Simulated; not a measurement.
## Charge state +1 of Zn_Al in AlN (P6_3mc)

Aim: the structure, spin and electronic states of Zn_Al in AlN (P6_3mc) with charge +1. The model is a cell of 72 host atoms with 1 Al taken out and 1 Zn put in.

Program: an electronic-structure code. Level of theory: plane-wave PAW DFT, r2SCAN; relaxation and single points of a defect supercell at fixed charge in a uniform background. Results are calculated unless marked as measured.

### Step 1. The structure

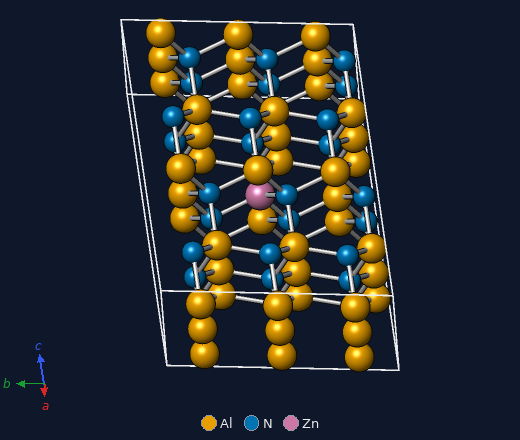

The starting structure, seen from a free direction (aluminium orange, nitrogen blue, zinc pink). Some periodic images of atoms are drawn too.

The cell holds 72 atoms: 35 Al, 36 N and 1 Zn. Cell: a = 9.320 Å, b = 9.320 Å, c = 9.956 Å, α = 90.0°, β = 90.0°, γ = 120.0°. It derives from AlN (space group P6_3mc). Nearest the centre at fractional (0.444, 0.556, 0.500): Zn34 at 0.00 Å, N11 at 1.89 Å, N43 at 1.89 Å, N35 at 1.89 Å, N40 at 1.90 Å, Al9 at 3.07 Å, Al13 at 3.07 Å, Al41 at 3.07 Å. The cell carries charge +1.

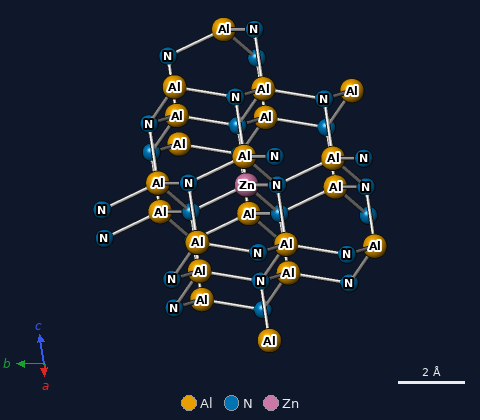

The atoms within 5 Å of the centre.

As a file:

```xyz
72
Lattice="9.3196 0.0000 0.0000 -4.6598 8.0710 0.0000 0.0000 0.0000 9.9565" Properties=species:S:1:pos:R:3 pbc="T T T"
Al    1.5533    0.8968    2.4852
Al    0.0000    1.7936    4.9743
N     1.5533    0.8968    4.3848
N     0.0000    1.7936    1.8957
Al    1.5533    0.8968    7.4634
Al    0.0000    1.7936    9.9525
N     1.5533    0.8968    9.3631
N     0.0000    1.7936    6.8739
Al    0.0000    3.5871    2.4852
Al   -1.5533    4.4839    4.9743
N     0.0000    3.5871    4.3848
N    -1.5533    4.4839    1.8957
Al    0.0000    3.5871    7.4634
Al   -1.5533    4.4839    9.9525
N     0.0000    3.5871    9.3631
N    -1.5533    4.4839    6.8739
Al   -1.5533    6.2774    2.4852
Al   -3.1065    7.1742    4.9743
N    -1.5533    6.2774    4.3848
N    -3.1065    7.1742    1.8957
Al   -1.5533    6.2774    7.4634
Al   -3.1065    7.1742    9.9525
N    -1.5533    6.2774    9.3631
N    -3.1065    7.1742    6.8739
Al    4.6598    0.8968    2.4852
Al    3.1065    1.7936    4.9743
N     4.6598    0.8968    4.3848
N     3.1065    1.7936    1.8957
Al    4.6598    0.8968    7.4634
Al    3.1065    1.7936    9.9525
N     4.6598    0.8968    9.3631
N     3.1065    1.7936    6.8739
Al    3.1065    3.5871    2.4852
Zn    1.5533    4.4839    4.9743
N     3.1065    3.5871    4.3848
N     1.5533    4.4839    1.8957
Al    3.1065    3.5871    7.4634
Al    1.5533    4.4839    9.9525
N     3.1065    3.5871    9.3631
N     1.5533    4.4839    6.8739
Al    1.5533    6.2774    2.4852
Al    0.0000    7.1742    4.9743
N     1.5533    6.2774    4.3848
N     0.0000    7.1742    1.8957
Al    1.5533    6.2774    7.4634
Al    0.0000    7.1742    9.9525
N     1.5533    6.2774    9.3631
N     0.0000    7.1742    6.8739
Al    7.7663    0.8968    2.4852
Al    6.2130    1.7936    4.9743
N     7.7663    0.8968    4.3848
N     6.2130    1.7936    1.8957
Al    7.7663    0.8968    7.4634
Al    6.2130    1.7936    9.9525
N     7.7663    0.8968    9.3631
N     6.2130    1.7936    6.8739
Al    6.2130    3.5871    2.4852
Al    4.6598    4.4839    4.9743
N     6.2130    3.5871    4.3848
N     4.6598    4.4839    1.8957
Al    6.2130    3.5871    7.4634
Al    4.6598    4.4839    9.9525
N     6.2130    3.5871    9.3631
N     4.6598    4.4839    6.8739
Al    4.6598    6.2774    2.4852
Al    3.1065    7.1742    4.9743
N     4.6598    6.2774    4.3848
N     3.1065    7.1742    1.8957
Al    4.6598    6.2774    7.4634
Al    3.1065    7.1742    9.9525
N     4.6598    6.2774    9.3631
N     3.1065    7.1742    6.8739
```

Screening for the image-charge correction: ε∞ = (4.49, 4.49, 4.72), ε0 = (8.15, 8.15, 9.65), computed on the host (DFPT, PBEsol, on the r2SCAN cell), and a cell off the functional's own equilibrium shifts the ionic part.

The cell's shortest repeat is 9.3 Å.

### Step 2. Relaxing the atoms, r2SCAN

Random displacements of about 0.05 Å break the site symmetry at the start, so that the relaxation can reach a distorted minimum if there is one. Forces are taken at one point at (¼, ¼, ¼). The cell holds 1 electron fewer than the neutral one, with a uniform background that keeps it neutral on the whole.

qp1.relax/input.yaml reads:

```yaml
crystal:
  lattice:
    - [3.10652185, 3.0e-08, 0.0]
    - [-1.55326095, 2.69032682, 0.0]
    - [0.0, 0.0, 4.97823886]
  atoms:
    - { symbol: Al, position: [0.66666667, 0.33333333, 0.49920333] }
    - { symbol: Al, position: [0.33333333, 0.66666667, 0.99920333] }
    - { symbol: "N", position: [0.66666667, 0.33333333, 0.88079667] }
    - { symbol: "N", position: [0.33333333, 0.66666667, 0.38079667] }
  supercell: [3, 3, 2]
  defects: [{ substitution: { at: 33, symbol: Zn } }]
total_charge: 1
basis:
  ecutwfc: 500
  xc_grid: 2
hamiltonian:
  xc: r2scan
  pseudopotentials: { kind: paw, paw: { folder: soft_1 } }
kpoints:
  mp_grid: { grid: [1, 1, 1], shift: [0.25, 0.25, 0.25] }
scf:
  occupations: { method: fixed }
  max_iter: 100
output:
  forces: true
  charged_corrections: { epsilon: [4.49, 4.49, 4.72], static_epsilon: [8.15, 8.15, 9.65] }
relax:
  f_tol: 0.02
  max_steps: 80
  random_displacement: { amplitude: 0.05, seed: 8899 }
checkpoint:
  write: "../qp1.relax.run"
  compress: false
  write_wavefunctions: true
  write_every: 100000
```

Started as:

```bash
$ dft run input.yaml --threads 4 --pin off --max-ram 7536MiB --backend cpu --events-out ev --progress --plain --runs-dir out
```

Numbers of over 12 decimals in the logs are rounded to 6 here.

Log:

```text
[... repeated set-up lines and file paths are left out, and long positions are rounded to six places ...]
Engine: dft, aarch64-unknown-linux-gnu
Pseudopotentials: kind: paw
Pseudopotential: Al, paw, valence charge 3, recommended cutoff 500 eV (meta_gga), soft_1/Al.paw
Pseudopotential: N, paw, valence charge 5, recommended cutoff 500 eV (meta_gga), soft_1/N.paw
Pseudopotential: Zn, paw, valence charge 12, recommended cutoff 500 eV (meta_gga), soft_1/Zn.paw
Functional definition: r2SCAN
  parameter k0 = 0.174
  parameter k1 = 0.065
  parameter a1 = 4.9479
  exchange = r2scan_x(k0 = k0, k1 = k1, a1 = a1)
  correlation = r2scan_c
Crystal: 72 atoms, lattice volume = 748.907 Å³
Basis set: ecut = 500 eV, 18913 PW (Γ), exchange–correlation on 144×144×150 points (8 copies of the dense FFT grid, shifted against one another)
Bands: 220, of which v1, the nominal top of the filled ones, is band 148 counted from 1 (147 counted from 0)
Symmetry: 1 space group operations
k-points: 1
Non-local potential: Al, projectors of the file, l = 0: 2, l = 1: 2, l = 2: 1
Non-local potential: N, projectors of the file, l = 0: 2, l = 1: 2, l = 2: 1
Non-local potential: Zn, projectors of the file, l = 0: 2, l = 1: 2, l = 2: 3, l = 3: 1
PAW form: soft (Blöchl's): semilocal exchange-correlation on the pseudo side does not see the compensation charge
PAW frozen core: Al, regenerated for the run's functional (the file was generated under x = pbe(κ = 0.804, μ = 0.219515), c = pbe(β = 0.066725))
PAW frozen core: N, regenerated for the run's functional (the file was generated under x = pbe(κ = 0.804, μ = 0.219515), c = pbe(β = 0.066725))
PAW frozen core: Zn, regenerated for the run's functional (the file was generated under x = pbe(κ = 0.804, μ = 0.219515), c = pbe(β = 0.066725))
PAW one-centre angular grid: Al, 302 points (default); XC on 160 Gauss nodes
PAW one-centre angular grid: N, 302 points (default); XC on 160 Gauss nodes
PAW one-centre angular grid: Zn, 590 points (default); XC on 160 Gauss nodes
Initial density: superposition of atomic densities (chi_scale 0.1, normalization cell, long waves kept (reshape's long-wave potential 0.28 eV rms))
Initial wavefunctions: pseudopotential atomic-orbital guess
Functional: x = r2scan, c = r2scan; τ floored in thin density (d = 2e-4 eV/Å³)
SCF iter   1: F=—  HF=-36249.479979 eV  |F-HF|=—  |Δ(HF+E_count)|=         —  Δρ=1.37e-1  dr2=1.73e2  dr2_τ=1.89e1  ethr=3.10e-3  ⟨swp⟩=5.0  Hψ=708  notcnv=0  defer=69
preconditioner: auto → Resta (q_TF=auto, 2.337 Å⁻¹)  ε∞=3.3  [insulator: Δε(μ)=0.075 eV  Ē_g=15.292 eV  n_scr=162 (ndim 8)  ℏωp=23.3 eV  f_vac=0.000  ε∞_Penn≈3.3]
SCF iter   2: F=—  HF=-36208.029083 eV  |F-HF|=—  |Δ(HF+E_count)|=    4.15e1  Δρ=5.17e-2  dr2=1.68e1  dr2_τ=3.80e0  ethr=3.10e-3  ⟨swp⟩=4.0  Hψ=387  notcnv=0  defer=68
SCF iter   3: F=—  HF=-36212.224382 eV  |F-HF|=—  |Δ(HF+E_count)|=    4.20e0  Δρ=3.70e-2  dr2=1.06e1  dr2_τ=7.47e-1  ethr=3.10e-3  ⟨swp⟩=3.0  Hψ=382  notcnv=0  defer=68
SCF iter   4: F=—  HF=-36211.557637 eV  |F-HF|=—  |Δ(HF+E_count)|=   6.67e-1  Δρ=2.56e-2  dr2=5.55e0  dr2_τ=2.03e-1  ethr=3.10e-3  ⟨swp⟩=2.0  Hψ=342  notcnv=0  defer=68
SCF iter   5: F=—  HF=-36212.601710 eV  |F-HF|=—  |Δ(HF+E_count)|=    1.04e0  Δρ=2.76e-2  dr2=8.70e0  dr2_τ=5.91e-1  ethr=1.88e-3  ⟨swp⟩=3.0  Hψ=381  notcnv=0  defer=68
SCF iter   6: F=—  HF=-36211.500860 eV  |F-HF|=—  |Δ(HF+E_count)|=    1.10e0  Δρ=1.14e-2  dr2=1.29e0  dr2_τ=3.02e-2  ethr=1.88e-3  ⟨swp⟩=3.0  Hψ=232  notcnv=0  defer=69
SCF iter   7: F=—  HF=-36211.349858 eV  |F-HF|=—  |Δ(HF+E_count)|=   1.51e-1  Δρ=7.28e-3  dr2=4.79e-1  dr2_τ=1.22e-2  ethr=4.36e-4  ⟨swp⟩=3.0  Hψ=155  notcnv=0  defer=70
SCF iter   8: F=—  HF=-36211.294856 eV  |F-HF|=—  |Δ(HF+E_count)|=   5.50e-2  Δρ=3.54e-3  dr2=1.04e-1  dr2_τ=4.98e-3  ethr=1.62e-4  ⟨swp⟩=3.0  Hψ=156  notcnv=0  defer=70
SCF iter   9: F=—  HF=-36211.306610 eV  |F-HF|=—  |Δ(HF+E_count)|=   1.18e-2  Δρ=1.01e-2  dr2=9.69e-1  dr2_τ=2.78e-2  ethr=3.52e-5  ⟨swp⟩=2.0  Hψ=230  notcnv=0  defer=70  recentre
SCF iter  10: F=—  HF=-36211.299517 eV  |F-HF|=—  |Δ(HF+E_count)|=   7.09e-3  Δρ=4.72e-3  dr2=2.08e-1  dr2_τ=6.84e-3  ethr=3.52e-5  ⟨swp⟩=3.0  Hψ=157  notcnv=0  defer=70
SCF iter  11: F=—  HF=-36211.288505 eV  |F-HF|=—  |Δ(HF+E_count)|=   1.10e-2  Δρ=1.89e-3  dr2=3.64e-2  dr2_τ=1.16e-3  ethr=3.52e-5  ⟨swp⟩=2.0  Hψ=153  notcnv=0  defer=70
SCF iter  12: F=—  HF=-36211.287609 eV  |F-HF|=—  |Δ(HF+E_count)|=   8.96e-4  Δρ=1.65e-3  dr2=2.24e-2  dr2_τ=9.17e-4  ethr=1.23e-5  ⟨swp⟩=2.0  Hψ=154  notcnv=0  defer=70
SCF iter  13: F=—  HF=-36211.287556 eV  |F-HF|=—  |Δ(HF+E_count)|=   5.40e-5  Δρ=1.54e-3  dr2=2.30e-2  dr2_τ=3.78e-4  ethr=7.55e-6  ⟨swp⟩=1.0  Hψ=152  notcnv=0  defer=68
SCF iter  14: F=—  HF=-36211.286951 eV  |F-HF|=—  |Δ(HF+E_count)|=   6.05e-4  Δρ=9.58e-4  dr2=8.47e-3  dr2_τ=4.42e-4  ethr=7.55e-6  ⟨swp⟩=1.0  Hψ=152  notcnv=0  defer=68
SCF iter  15: F=—  HF=-36211.286398 eV  |F-HF|=—  |Δ(HF+E_count)|=   5.53e-4  Δρ=8.34e-4  dr2=6.81e-3  dr2_τ=4.37e-4  ethr=2.86e-6  ⟨swp⟩=1.0  Hψ=220  notcnv=0  defer=68
SCF iter  16: F=—  HF=-36211.286328 eV  |F-HF|=—  |Δ(HF+E_count)|=   6.98e-5  Δρ=5.94e-4  dr2=3.39e-3  dr2_τ=1.66e-5  ethr=2.30e-6  ⟨swp⟩=1.0  Hψ=152  notcnv=0  defer=68
SCF iter  17: F=—  HF=-36211.286282 eV  |F-HF|=—  |Δ(HF+E_count)|=   4.66e-5  Δρ=1.86e-4  dr2=3.20e-4  dr2_τ=1.57e-6  ethr=1.14e-6  ⟨swp⟩=1.0  Hψ=152  notcnv=0  defer=68
SCF iter  18: F=-36211.286277 eV  HF=-36211.286278 eV  |F-HF|=6.38e-7  |Δ(HF+E_count)|=   3.67e-6  Δρ=1.40e-5  dr2=1.22e-6  dr2_τ=2.82e-7  ethr=3.38e-9  ⟨swp⟩=3.0  Hψ=636  notcnv=0
SCF 1 converged in 18 iterations: F = -36211.286277 eV  dr2 = 1.22e-6
  greatest PAW one-centre occupation: 0.987 electrons in one spin orbital (limit 2), on the Zn atom at site 33 (counted from 0), in its partial waves of l = 2
relax step   1: F+E_penalty+E_count = -36211.28627735 eV  Δ(F+E_penalty+E_count) = +0.000e0 eV  max|allowed force component| = 2.592e0 eV/Å  Δτ_max = 0.0000 Å  (18 SCF iters, dr2 threshold 1.00e-5 eV, accepted)
[... the SCF cycles and remarks between the steps are left out from here to the last step ...]
relax step   2: F+E_penalty+E_count = -36212.93780358 eV  Δ(F+E_penalty+E_count) = -1.652e0 eV  max|allowed force component| = 1.314e0 eV/Å  Δτ_max = 0.0675 Å  (20 SCF iters, dr2 threshold 1.00e-4 eV, accepted)
relax step   3: F+E_penalty+E_count = -36213.44807581 eV  Δ(F+E_penalty+E_count) = -5.103e-1 eV  max|allowed force component| = 1.168e0 eV/Å  Δτ_max = 0.2000 Å  (13 SCF iters, dr2 threshold 1.00e-4 eV, accepted)
relax step   4: F+E_penalty+E_count = -36213.61016080 eV  Δ(F+E_penalty+E_count) = -1.621e-1 eV  max|allowed force component| = 2.147e-1 eV/Å  Δτ_max = 0.1428 Å  (16 SCF iters, dr2 threshold 1.00e-4 eV, accepted)
relax step   5: F+E_penalty+E_count = -36213.62325846 eV  Δ(F+E_penalty+E_count) = -1.310e-2 eV  max|allowed force component| = 4.704e-2 eV/Å  Δτ_max = 0.0285 Å  (12 SCF iters, dr2 threshold 2.88e-6 eV, accepted)
relax step   6: F+E_penalty+E_count = -36213.61697691 eV  Δ(F+E_penalty+E_count) = +6.282e-3 eV  max|allowed force component| = 2.762e-1 eV/Å  Δτ_max = 0.0249 Å  (14 SCF iters, rejected (line search))
relax step   7: F+E_penalty+E_count = -36213.62550701 eV  Δ(F+E_penalty+E_count) = -2.249e-3 eV  max|allowed force component| = 2.521e-2 eV/Å  Δτ_max = 0.0083 Å  (13 SCF iters, accepted)
SCF iter   1: F=—  HF=-36213.627669 eV  |F-HF|=—  |Δ(HF+E_count)|=         —  Δρ=2.20e-3  dr2=4.56e-2  dr2_τ=2.75e-3  ethr=4.48e-5  ⟨swp⟩=4.0  Hψ=281  notcnv=0  defer=70
SCF iter   2: F=—  HF=-36213.654070 eV  |F-HF|=—  |Δ(HF+E_count)|=   2.64e-2  Δρ=5.96e-3  dr2=3.61e-1  dr2_τ=1.94e-2  ethr=1.54e-5  ⟨swp⟩=2.0  Hψ=266  notcnv=0  defer=70  recentre
SCF iter   3: F=—  HF=-36213.626855 eV  |F-HF|=—  |Δ(HF+E_count)|=   2.72e-2  Δρ=1.02e-3  dr2=1.18e-2  dr2_τ=5.85e-4  ethr=1.54e-5  ⟨swp⟩=2.0  Hψ=263  notcnv=0  defer=70
SCF iter   4: F=—  HF=-36213.626390 eV  |F-HF|=—  |Δ(HF+E_count)|=   4.65e-4  Δρ=3.30e-4  dr2=1.18e-3  dr2_τ=2.73e-5  ethr=3.97e-6  ⟨swp⟩=1.0  Hψ=152  notcnv=0  defer=69
SCF iter   5: F=—  HF=-36213.626395 eV  |F-HF|=—  |Δ(HF+E_count)|=   4.51e-6  Δρ=4.53e-4  dr2=2.35e-3  dr2_τ=8.28e-5  ethr=3.99e-7  ⟨swp⟩=1.0  Hψ=152  notcnv=0  defer=68
SCF iter   6: F=—  HF=-36213.626340 eV  |F-HF|=—  |Δ(HF+E_count)|=   5.49e-5  Δρ=2.69e-4  dr2=7.54e-4  dr2_τ=3.26e-5  ethr=3.99e-7  ⟨swp⟩=2.0  Hψ=153  notcnv=0  defer=68
SCF iter   7: F=—  HF=-36213.626323 eV  |F-HF|=—  |Δ(HF+E_count)|=   1.63e-5  Δρ=4.30e-5  dr2=1.13e-5  dr2_τ=3.45e-6  ethr=2.55e-7  ⟨swp⟩=1.0  Hψ=152  notcnv=0  defer=68
SCF iter   8: F=—  HF=-36213.625787 eV  |F-HF|=—  |Δ(HF+E_count)|=   5.36e-4  Δρ=3.22e-5  dr2=7.77e-6  dr2_τ=2.87e-7  ethr=3.83e-9  ⟨swp⟩=2.0  Hψ=331  notcnv=0  defer=67
SCF iter   9: F=—  HF=-36213.625787 eV  |F-HF|=—  |Δ(HF+E_count)|=   3.42e-8  Δρ=1.02e-5  dr2=7.63e-7  dr2_τ=1.47e-8  ethr=2.62e-9  ⟨swp⟩=1.0  Hψ=152  notcnv=0  defer=67
SCF iter  10: F=-36213.625787 eV  HF=-36213.625787 eV  |F-HF|=2.93e-8  |Δ(HF+E_count)|=   3.27e-8  Δρ=2.95e-6  dr2=5.23e-8  dr2_τ=5.65e-9  ethr=3.38e-11  ⟨swp⟩=3.0  Hψ=745  notcnv=0
SCF 8 converged in 10 iterations: F = -36213.625787 eV  dr2 = 5.23e-8
relax step   8: F+E_penalty+E_count = -36213.62578712 eV  Δ(F+E_penalty+E_count) = -2.801e-4 eV  max|allowed force component| = 1.216e-2 eV/Å  Δτ_max = 0.0035 Å  (10 SCF iters, accepted)
NSCF: frozen V_eff on 1 k-points
the band table was solved once a step of the walk had ended and its energy, with any forces and stress, was formed, with the checks that follow a solve (1188 applications of the Hamiltonian). They found nothing against the state; [...]
iter 1 solved again at ethr=1.80e-11 eV; its pass at ethr=3.10e-3 eV (dr2=5.33e-8 eV) is discarded
SCF iter   1: F=—  HF=-36213.625787 eV  |F-HF|=—  |Δ(HF+E_count)|=         —  Δρ=2.96e-6  dr2=5.24e-8  dr2_τ=5.65e-9  ethr=1.80e-11  ⟨swp⟩=1.0  Hψ=610  notcnv=0
SCF iter   2: F=—  HF=-36213.625787 eV  |F-HF|=—  |Δ(HF+E_count)|=   5.77e-9  Δρ=4.65e-6  dr2=2.05e-7  dr2_τ=9.61e-9  ethr=1.77e-11  ⟨swp⟩=4.0  Hψ=516  notcnv=0  recentre
SCF iter   3: F=—  HF=-36213.625787 eV  |F-HF|=—  |Δ(HF+E_count)|=   1.07e-8  Δρ=8.12e-6  dr2=7.02e-7  dr2_τ=2.88e-8  ethr=1.77e-11  ⟨swp⟩=2.0  Hψ=264  notcnv=0
SCF iter   4: F=-36213.625787 eV  HF=-36213.625787 eV  |F-HF|=1.79e-8  |Δ(HF+E_count)|=   1.67e-8  Δρ=1.66e-6  dr2=2.64e-8  dr2_τ=1.49e-9  ethr=1.77e-11  ⟨swp⟩=2.0  Hψ=518  notcnv=0
SCF 9 converged in 4 iterations: F = -36213.625787 eV  dr2 = 2.64e-8
NSCF: frozen V_eff on 1 k-points
the band table was solved once a step of the walk had ended and its energy, with any forces and stress, was formed, with the checks that follow a solve (801 applications of the Hamiltonian). They found nothing against the state; [...]
SCF converged after 4 iterations
Free energy (F): -36213.625787 eV
Harris-Foulkes:  -36213.625787 eV  (|F-HF|=1.79e-8)
Internal energy: -36213.625787 eV  (E = F + TS)
E sigma→0 (E₀):  -36213.625787 eV
Fermi energy:    6.835583 eV
--- Per-component energies (eV) ---
  E_band       = 425.530483
  E_kinetic    = 5779.464532
  E_local      = -10044.111337  (includes V_loc(G=0)·N_el)
  E_nonlocal   = 2386.336576
  E_hartree    = 3817.987995
  E_xc         = -3488.734758
  E_vxc        = -4246.413172  (∫ρ·V_xc dr)
  E_paw        = -23216.575486  (= ΣΔE_a)
  E_vpaw       = -1312.849206  (= ΣTr[D̂ρ^β])
  E_aug_tail   = 0.000498  (compensation charges beyond the density's cutoff)
  E_vtau       = 227.126063  (kinetic-family band-sum trace: ∫τ·v_τ [+ j·A + Jᵃ·Aᵃ] dr)
  E_ewald      = -11444.643074
  E_core_change = -3.350733  (= ΣΔE_core)
  E_smearing   = -0.000000  (= −TS)
  E_closure    = 0.000000  (closes the sum)
  E_deformation_potential = 17.222695  (in the stress; not in F)
  Σ components = -36213.625787   (vs F -36213.625787, Δ=0.00e0)
--- Forces (eV/Å), atoms counted from 1 ---
  atom   1  Al    -0.00096450     0.00007154     0.00346818
  atom   2  Al     0.00232971    -0.00513413     0.01085787
  [... 6 atoms left out ...]
  atom   9  Al    -0.00181625    -0.00423227     0.00007646
  [... 1 atom left out ...]
  atom  11  N      0.00050652    -0.00383756    -0.01042473
  [... 1 atom left out ...]
  atom  13  Al    -0.00105715    -0.00138945     0.00905337
  [... 20 atoms left out ...]
  atom  34  Zn     0.00916182     0.00588757    -0.00112515
  atom  35  N     -0.00613113    -0.00057844     0.00767386
  [... 1 atom left out ...]
  atom  37  Al    -0.00730855     0.00102507    -0.00815121
  [... 2 atoms left out ...]
  atom  40  N      0.00486931    -0.00799605     0.00063818
  atom  41  Al    -0.00025219     0.00485625    -0.00046208
  [... 1 atom left out ...]
  atom  43  N      0.00327268    -0.00865649     0.00221796
  [... 1 atom left out ...]
  atom  45  Al    -0.00410152     0.00171393    -0.00700272
  [... 27 atoms left out ...]
  max |Σ_I F_I| component: 1.37e-3 eV/Å
--- Charged-cell corrections in eV (Makov–Payne, q = +1.000 e, ε = [8.150, 8.150, 9.650]) ---
  F (periodic)     = -36213.625787  (uncorrected; the corrections below are reported, never added to it)
  E_corr1          = +0.262777  (monopole, q²α_M/2ε̄L, of the cell on which ε is isotropic)
  F Makov-Payne    = -36213.363010  (F + E_corr1; no measured alignment; for a localised charge, not one spread in a band: unchecked)
  no potential alignment in this run, which stands beside a crystal: run the host's input off dft write-host-input, and read the two finished runs by dft place-levels (neither reads a slab, a wire or a sheet, whose cell leaves a vacuum)
--- Band table (eV) ---
  k-point 0: bands = ["-8.7337", "-8.4165", "-8.4088", "-8.2839", [... 212 left out ...] "17.8136", "17.8216", "17.8933", "17.9129"]
--- Relaxed structure (8 steps of the walk, 7 accepted, 0 SCFs on fresh bases) ---
  F+E_penalty+E_count = -36213.62578712 eV   max|allowed force component| = 1.216e-2 eV/Å
  atoms:
    - { symbol: Al, position: [0.221633, 0.110920, 0.249385] }
    - { symbol: Al, position: [0.110148, 0.221625, 0.498745] }
    [... 6 atoms left out ...]
    - { symbol: Al, position: [0.220493, 0.443625, 0.249206] }
    [... 1 atom left out ...]
    - { symbol: N, position: [0.211750, 0.439723, 0.438634] }
    [... 1 atom left out ...]
    - { symbol: Al, position: [0.219102, 0.442807, 0.747661] }
    [... 20 atoms left out ...]
    - { symbol: Zn, position: [0.442814, 0.555396, 0.496259] }
    - { symbol: N, position: [0.561436, 0.438124, 0.439940] }
    [... 1 atom left out ...]
    - { symbol: Al, position: [0.558767, 0.442354, 0.749733] }
    [... 2 atoms left out ...]
    - { symbol: N, position: [0.447845, 0.556789, 0.702052] }
    - { symbol: Al, position: [0.554588, 0.777259, 0.248689] }
    [... 1 atom left out ...]
    - { symbol: N, position: [0.561191, 0.790527, 0.439651] }
    [... 1 atom left out ...]
    - { symbol: Al, position: [0.558947, 0.782753, 0.749501] }
    [... 27 atoms left out ...]
```

The job ended after 2.9 min (4 threads of Arm Neoverse V1, shared host; peak memory 1.6 GiB; 11 min of CPU time).

(Continued in part 2 of 2.)

[Logs are printed without paths, hosts, clocks, repeated set-up lines and the standing remarks that a program may print on its own settings, such as how far it seeks lower states.]

[Hosts, paths, dates, database ids (printed as entryN), source tags and the programs' standing remarks are cut or masked in the printed files.]

[A defect's name tells the site on which it was built; relaxed atoms can leave that site.]

[For some hosts the program warned that the k-mesh of the response run may be too coarse for force constants and the static dielectric constant; such warnings are not shown here.]
